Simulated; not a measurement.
# Charge states of S_F in LiF

S on an F site (S_F) in LiF (Fm3̄m), in a supercell of 54 atoms. The total energies were computed with PBEsol. Formation energies are given with chemical potentials of the pure elements. For F that is the F-rich limit. Other conditions shift all charge states alike, by an amount that depends on the compounds of S too. Each straight piece belongs to one charge state, whose charge is the slope; dots mark the transition levels.

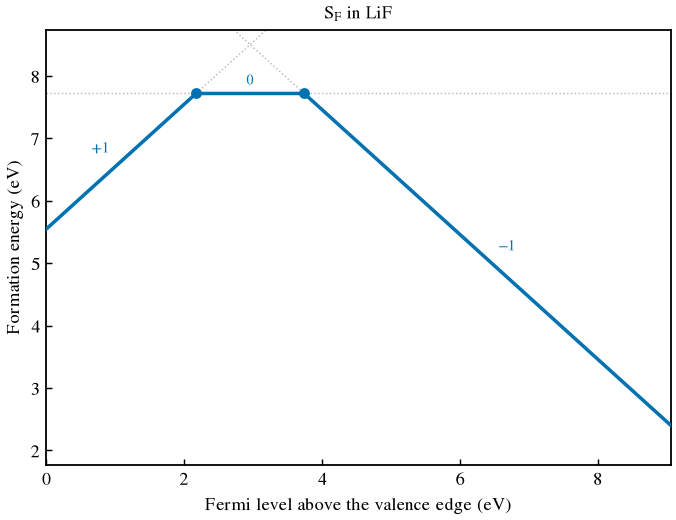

**Which charge state is the lowest with the Fermi level 3.6 eV above the valence edge, and what does the defect cost there?** 0, at 7.72 eV.

**Where is the level ε(+1/0)?** 2.18 eV above the valence edge, which is 6.88 eV below the conduction edge.

**Does it act as a donor or an acceptor when the Fermi level is in the middle of the gap?** As an acceptor: it is negatively charged.

Charge states from +1 to −1 were run. Charged states carry corrections for the periodic images and the potential's zero, of up to 0.59 eV. The gap of 9.06 eV is that of PBEsol, which is as a rule too small; with a hybrid functional levels can move by an eV or more too. The chemical potential of S is that of the pure element; where a compound with the host's elements holds it more firmly, the true limit is lower, which raises all these energies alike and leaves the levels alone.

Measured cost of this study's runs, whether or not they are used above, all on 4 threads of Arm Neoverse V1, shared host:

| run | level | formula | atoms | charge | k-mesh | cutoff | runs | wall time |
| --- | --- | --- | --- | --- | --- | --- | --- | --- |
| relaxation of atoms | PBEsol | Li27SF26 | 54 | -1 | 1×1×1 | 420 eV | 1 | 17 s |
| relaxation of atoms | PBEsol, spin-polarised | Li27SF26 | 54 | 0 | 1×1×1 | 420 eV | 1 | 97 s |
| relaxation of atoms | PBEsol | Li27SF26 | 54 | +1 | 1×1×1 | 420 eV | 1 | 73 s |
| relaxation of atoms | PBEsol, spin-polarised | Li27SF26 | 54 | +1 | 1×1×1 | 420 eV | 1 | 56 s |
| SCF and bands | PBEsol | LiF | 2 | 0 | 3×3×3 | 420 eV | 1 | 0.51 s |
| SCF, from a saved state | PBEsol | Li27SF26 | 54 | -1 | 2×2×2 | 420 eV | 1 | 28 s |
| SCF, from a saved state | PBEsol, spin-polarised | Li27SF26 | 54 | 0 | 2×2×2 | 420 eV | 3 | 58 to 66 s each |
| SCF and fields at the nuclei, from a saved state | PBEsol, spin-polarised | Li27SF26 | 54 | 0 | 2×2×2 | 420 eV | 1 | 66 s |
| SCF, from a saved state | PBEsol | Li27SF26 | 54 | +1 | 2×2×2 | 420 eV | 1 | 31 s |
| SCF and fields at the nuclei, from a saved state | PBEsol, spin-polarised | Li27SF26 | 54 | +1 | 2×2×2 | 420 eV | 1 | 58 s |
| SCF and bands | PBEsol | LiF | 2 | 0 | 6×6×6 | 420 eV | 1 | 0.6 s |
| place-levels (post-processing) | PBEsol | Li27SF26 | 54 | 0 | – | – | 1 | 0.42 s |

Each time is that of one step. Some steps read the files of earlier runs, which need not all be listed here.
